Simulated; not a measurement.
# Unfolded bands of HfSn₂

HfSn₂ in the hexagonal space group P6₂22, a = 5.499 Å and c = 7.643 Å. The primitive cell is three times as large as that of a simpler lattice with three atoms a cell, if the elements that take turns on its sites are counted as one. Each dot is a state; its area is the share of a small-cell state that it holds at that k. Calculated with the LDA functional (a plane-wave cutoff of 420 eV and 6 × 6 × 6 k-points). Zero is the Fermi level. Labels are those of the small cell's zone, taken as ideal.

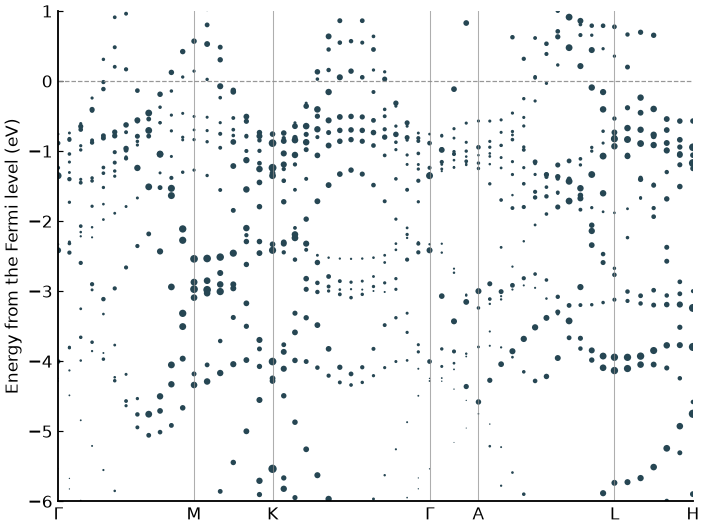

Between −5.0 eV and the Fermi level, 5 % of the weight lies in levels that hold at least 0.8 of a state (levels at one energy counted together), and 62 % in levels under half. Levels that share a state thus hold most of the filled weight in this range. Deeper bands aren't counted, and may be mixed less or more.

At this cell the functional itself gives a pressure of −5 GPa. Spin–orbit coupling is left out; with Hf and Sn it would split and shift some states. Whether HfSn₂ takes this structure at room conditions isn't tested here.

Cost of the run (SCF, states at listed k-points, bands and DOS, LDA, HfSn2, 9 atoms, k-mesh 6×6×6, cutoff 420 eV, dense mesh 12×12×6): 67 s of wall time on 4 threads of Intel Xeon Platinum 8488C (Sapphire Rapids), shared host.
